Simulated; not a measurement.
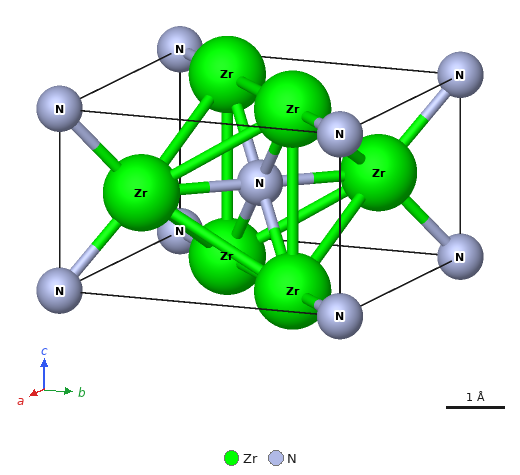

Figure 1. The input geometry (ball-and-stick view of the cell of the calculation, seen slightly off an axis). An atom can appear more than once, as a periodic image. Near neighbours in the periodic cell (some may lie outside the picture): Zr has 3 N at 2.23 to 2.24 Å and 11 Zr at 3.08 to 3.25 Å; N has 6 Zr at 2.23 to 2.24 Å.

**Single-point calculation of Zr₂N**

System: Zr₂N (P4₂/mnm, 6 atoms in the cell).
Method: DFT LDA, scalar-relativistic, plane waves, PAW, no spin polarisation.

The structure derives from a Materials Project entry. It belongs to a series of runs on one base structure; here: states by energy: transport at constant relaxation time.

### Log
```
band count auto-derived: 36 (N_el = 58.0; filled up to band 29; 35 by the electrons, moments and atoms)
Engine: dft, aarch64-unknown-linux-gnu
Pseudopotentials: kind: paw
Pseudopotential: Zr, paw, valence charge 12, recommended cutoff 420 eV (normal), Zr.paw
Pseudopotential: N, paw, valence charge 5, recommended cutoff 420 eV (normal), N.paw
Functional definition: SPW92
  exchange = slater_x
  correlation = pw_c
Crystal: 6 atoms, lattice volume = 92.438 Å³
Basis set: ecut = 420 eV, 1819 PW (Γ)
Bands: 36, of which v1, the nominal top of the filled ones, is band 29 counted from 1 (28 counted from 0)
Symmetry: 16 space group operations
Space group: P42/mnm (ITA 136), of the structure as read, at distance tolerance 4.5e-5 Å
k-points: 105 of 768
Non-local potential: Zr, projectors of the file, l = 0: 3, l = 1: 2, l = 2: 2, l = 3: 2
Non-local potential: N, projectors of the file, l = 0: 2, l = 1: 2, l = 2: 1
PAW form: soft (Blöchl's): semilocal exchange-correlation on the pseudo side does not see the compensation charge
PAW frozen core: Zr, regenerated for the run's functional, and the local potential with it (the file was generated under x = pbe(κ = 0.804, μ = 0.2195149727645171), c = pbe(β = 0.06672455060314922))
PAW frozen core: N, regenerated for the run's functional, and the local potential with it (the file was generated under x = pbe(κ = 0.804, μ = 0.2195149727645171), c = pbe(β = 0.06672455060314922))
PAW one-centre angular grid: Zr, 590 points (default); XC on 64 Gauss nodes
PAW one-centre angular grid: N, 110 points (default); XC on 64 Gauss nodes
Initial density: read from a saved state, or passed on in memory by an earlier SCF of this step, an earlier step, the calling program or the single point that the run made first
Initial wavefunctions: pseudopotential atomic-orbital guess
Functional: x = slater, c = lda
iter 1 solved again at ethr=1.25e-8 eV; its pass at ethr=3.10e-3 eV (dr2=7.25e-6 eV) is discarded
SCF iter   1: F=—  HF=-17066.231834 eV  |F-HF|=—  |Δ(HF+E_count)|=         —  Δρ=1.45e-7  dr2=1.03e-11  ethr=1.25e-8  ⟨swp⟩=3.5  Hψ=25442  notcnv=0
eigensolver tolerance schedule: the retry pair's looser diagonalisation over-reported the residual by 702959.32 of it (diagonalisation noise at an unbounded share of the residual, at the tolerance the schedule requests for it); recorded, not acted on — ethr = c·dr2/N_el stays at c = 1.0e-1
preconditioner: auto → Kerker (q_TF=auto, 2.524 Å⁻¹)  [metal: Δε(μ)=0.017 eV  Ē_g=6.966 eV  σ=0.150 eV  W_gap=0.03  n_scr=22 (ndim 8)  ℏωp=19.7 eV  f_vac=0.000  D(μ)=3.08/eV (n_scr^D=22)]
SCF iter   2: F=-17066.231834 eV  HF=-17066.231834 eV  |F-HF|=7.28e-12  |Δ(HF+E_count)|=   2.21e-8  Δρ=1.12e-7  dr2=8.20e-12  ethr=1.00e-12  ⟨swp⟩=6.3  Hψ=12690  notcnv=0
SCF 1 converged in 2 iterations: F = -17066.231834 eV  dr2 = 8.20e-12
  greatest PAW one-centre occupation: 0.997 electrons in one spin orbital (limit 2), on the Zr atom at site 3 (counted from 0), in its partial waves of l = 0
NSCF: frozen V_eff on 8 k-points
SCF converged after 2 iterations
Free energy (F): -17066.231834 eV
Harris-Foulkes:  -17066.231834 eV  (|F-HF|=7.28e-12)
Internal energy: -17066.000606 eV  (E = F + TS)
E sigma→0 (E₀):  -17066.116220 eV
Entropy (-TS):   -0.231229 eV (-38.538 meV/atom)
Fermi energy:    15.481197 eV
--- Per-component energies (eV) ---
  E_band       = -252.316505
  E_kinetic    = 1608.914703
  E_local      = -2668.170907  (includes V_loc(G=0)·N_el)
  E_nonlocal   = 426.422717
  E_hartree    = 838.426956
  E_xc         = -767.449274
  E_vxc        = -923.076477  (∫ρ·V_xc dr)
  E_paw        = -11632.083029  (= ΣΔE_a)
  E_vpaw       = -373.260788  (= ΣTr[D̂ρ^β])
  E_aug_tail   = 0.000273  (compensation charges beyond the density's cutoff)
  E_ewald      = -4873.703737
  E_core_change = 1.641692  (= ΣΔE_core)
  E_smearing   = -0.231229  (= −TS)
  E_closure    = -0.000000  (closes the sum)
  Σ components = -17066.231834   (vs F -17066.231834, Δ=0.00e0)
--- Band table (eV; the first three rows and the last of 105) ---
  k-point 0: bands = ["-32.9904", "-32.8191", "-32.8191", "-32.7463", "-12.1110", "-11.4151", "-11.3236", "-11.3236", "-11.0443", "-10.8282", "-10.7318", "-10.7318", "-10.5782", "-10.5641", "-10.5641", "-10.5197", "0.1992", "1.9675", "9.4287", "9.4287", "10.1267", "11.2787", "11.2787", "11.5844", "12.1410", "13.4171", "15.9269", "15.9793", "16.1846", "16.4978", "16.4978", "16.7781", "16.8492", "16.8492", "17.8332", "18.4410"]
  k-point 1: bands = ["-32.9833", "-32.8161", "-32.8161", "-32.7474", "-12.0879", "-11.3975", "-11.3074", "-11.3074", "-11.0730", "-10.8437", "-10.7705", "-10.7705", "-10.6295", "-10.5713", "-10.5713", "-10.5320", "0.2487", "1.9516", "9.5424", "9.5424", "10.0233", "11.2843", "11.2843", "11.7481", "12.0523", "13.5253", "15.7538", "15.7960", "15.8454", "15.8454", "16.3452", "16.9355", "17.4368", "17.4368", "17.9379", "18.3624"]
  k-point 2: bands = ["-32.9632", "-32.8081", "-32.8081", "-32.7512", "-12.0219", "-11.3460", "-11.2608", "-11.2608", "-11.1471", "-10.8982", "-10.8725", "-10.8725", "-10.7609", "-10.5962", "-10.5962", "-10.5687", "0.3837", "1.8974", "9.8380", "9.8456", "9.8456", "11.2939", "11.2939", "11.8139", "12.1407", "13.8261", "15.1281", "15.1281", "15.3594", "15.4652", "16.6092", "17.3854", "18.0064", "18.0064", "18.1679", "18.1704"]
  k-point 104: bands = ["-32.8184", "-32.8184", "-32.7797", "-32.7797", "-11.8835", "-11.8835", "-11.5441", "-11.5441", "-10.8867", "-10.8867", "-10.8555", "-10.8555", "-10.8355", "-10.8355", "-10.6738", "-10.6738", "1.1160", "1.1160", "10.5012", "10.5012", "10.5724", "10.5724", "10.8072", "10.8072", "13.8657", "13.8657", "14.4576", "14.4576", "15.2874", "15.2874", "16.6762", "16.6762", "18.2197", "18.2197", "19.4834", "19.4834"]
```

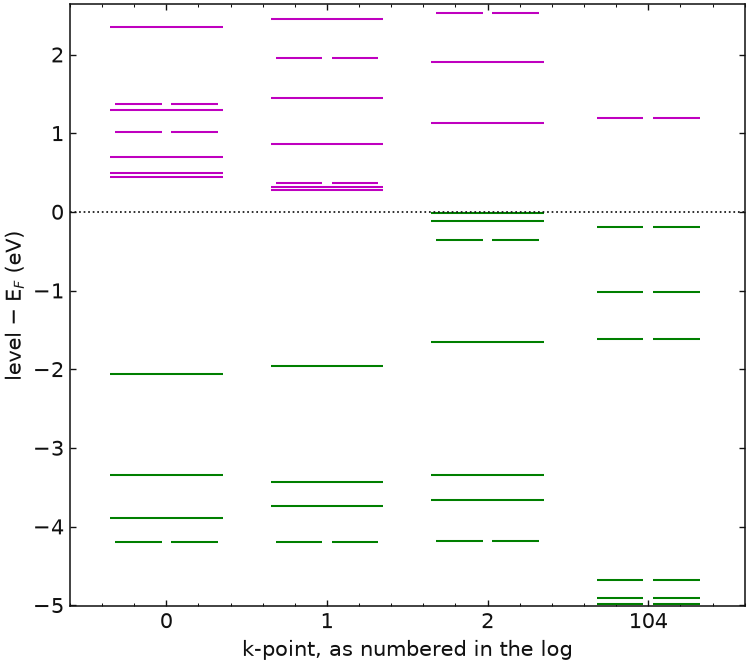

Figure 2. Kohn–Sham levels near the Fermi level (dotted) at the few k-points that the log prints; levels within 0.02 eV of each other stand side by side. The system is metallic on the full mesh.

This output came from the following input.

### Input file
```yaml
crystal:
  lattice:
    - [5.3319233251, 0.0, 0.0]
    - [0.0, 5.3319233251, 0.0]
    - [0.0, 0.0, 3.2515045005]
  atoms:
    - { symbol: Zr, position: [0.2957569113, 0.2957569113, 0.0] }
    - { symbol: Zr, position: [0.7042430887, 0.7042430887, 0.0] }
    - { symbol: Zr, position: [0.7957569113, 0.2042430887, 0.5] }
    - { symbol: Zr, position: [0.2042430887, 0.7957569113, 0.5] }
    - { symbol: "N", position: [0.0, 0.0, 0.0] }
    - { symbol: "N", position: [0.5, 0.5, 0.5] }
basis:
  ecutwfc: 420
kpoints:
  mp_grid: { grid: [8, 8, 12] }
hamiltonian:
  xc: lda
scf:
  occupations: { method: fermi_dirac, width: 0.15 }
output:
  eigenvalues: true
  states_by_energy: {}
checkpoint:
  read: start.run
  write: ck
  compress: false
  write_wavefunctions: false
  write_every: 100000
```

Command:
```bash
dft run input.yaml --threads 2 --pin off --max-ram 6144MiB --backend cpu --events-out ev --progress --plain --runs-dir out
```

### Results in brief

```tsv
quantity	value
outcome	converged
space group (tolerance 0.01 Å)	P4₂/mnm (136)
electrons treated	58
free energy	−17066.2318 eV
Fermi energy	15.481 eV
gap on the k-point mesh	none (metallic)
hardware	2 threads of Arm Neoverse V2, 24 GiB of memory available, shared host
wall time	4.3 min (CPU time 8 min)
peak memory	1.1 GiB
```

### Notes

Results for this metal are sensitive to the k-point mesh.
